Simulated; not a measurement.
Si3H8: single-point calculation

The run: single-point calculation of Si3H8. Method and program: RKS B3LYP-D4/def2-TZVPP.

The geometry comes from this level: PBE0-D4/def2-TZVP.

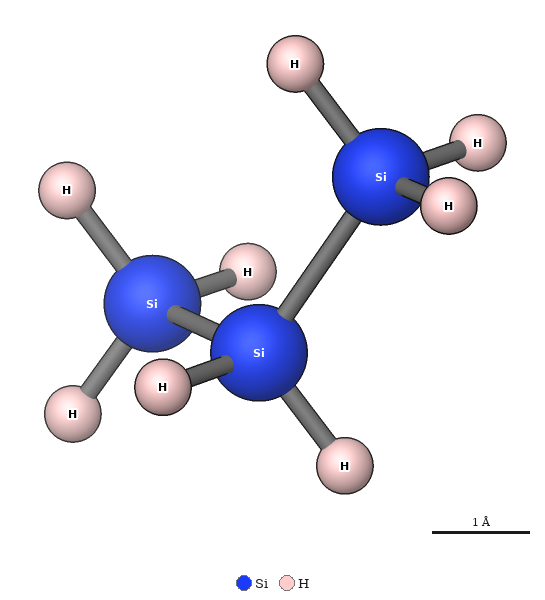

Fig. 1: The input geometry (ball-and-stick view, seen at a tilt). Bond lengths as drawn: H–Si 1.49 Å and Si–Si 2.34 Å.

Input file
```yaml
crystal:
  periodic: [false, false, false]
  atoms:
    - {symbol: Si, position_ang: [-0.786979, -0.457859, -0.154163]}
    - {symbol: Si, position_ang: [-1.675472, -0.901916, 1.962688]}
    - {symbol: Si, position_ang: [-0.944612, -2.350519, -1.518214]}
    - {symbol: H, position_ang: [-1.527860, 0.673296, -0.780377]}
    - {symbol: H, position_ang: [0.642178, -0.057583, -0.019980]}
    - {symbol: H, position_ang: [-0.935823, -2.028625, 2.592657]}
    - {symbol: H, position_ang: [-3.107041, -1.287038, 1.837706]}
    - {symbol: H, position_ang: [-1.576943, 0.288726, 2.848922]}
    - {symbol: H, position_ang: [-0.366808, -2.093568, -2.864793]}
    - {symbol: H, position_ang: [-0.212027, -3.484475, -0.892837]}
    - {symbol: H, position_ang: [-2.371777, -2.739682, -1.677221]}
basis:
  gaussian: {orbitals: def2-TZVPP}
hamiltonian: {xc: {name: B3LYP}, dispersion: d4}
```

Hardware: 5 CPU threads, shared host.

Run as:
```bash
dft run in.yaml --threads 5 --pin off --events-out ev --progress --plain --max-ram 66560MiB --backend cpu
```

Log
```
Functional definition: B3LYP
  name "B3LYP"
  cite "Stephens, Devlin, Chabalowski & Frisch, J. Phys. Chem. 98, 11623 (1994) doi:10.1021/j100096a001"
  cite "Becke, Phys. Rev. A 38, 3098 (1988) doi:10.1103/PhysRevA.38.3098"
  cite "Lee, Yang & Parr, Phys. Rev. B 37, 785 (1988) doi:10.1103/PhysRevB.37.785"
  cite "Vosko, Wilk & Nusair, Can. J. Phys. 58, 1200 (1980) doi:10.1139/p80-159"
  parameter a0 = 0.2
  parameter ax = 0.72
  parameter ac = 0.81
  exchange = (1 - a0 - ax)*slater_x + ax*b88_x + a0*exact_x
  correlation = (1 - ac)*vwn_rpa_c + ac*lyp_c
1345 factors; their error is unknown
mean field evaluation 1: about -23764.6994 eV, gradient 1.6e1 eV
mean field evaluation 2: about -23765.4662 eV, gradient 7.3e0 eV
mean field evaluation 4: about -23765.6289 eV, gradient 4.4e-1 eV
mean field evaluation 8: about -23765.6525 eV, gradient 1.9e-1 eV
mean field -23765.65256733 eV, -873.3716229113 hartree, gradient 8.7e-5 eV, S^2 0.000000; 0 other end points of the search recorded, 0 dependent functions left out
reference -23765.65288038 eV, -873.3716344160 hartree; 25, 25 occupied and 213, 213 virtual orbitals, 1345 factors
Total energy: -23766.04004112 eV, -873.3858623106 hartree
```

Key numbers

```csv
quantity,value
outcome,converged
total energy,−23766.0400 eV
mean-field energy,−23765.6529 eV
dispersion energy,−0.3872 eV
SCF solution under orbital rotations,stable
wall time,3.8 s (CPU time 5.8 s)
peak memory,1.1 GiB
```

Hardware used: 5 threads of AMD EPYC 7R13. The machine was shared, and the program was a development build.
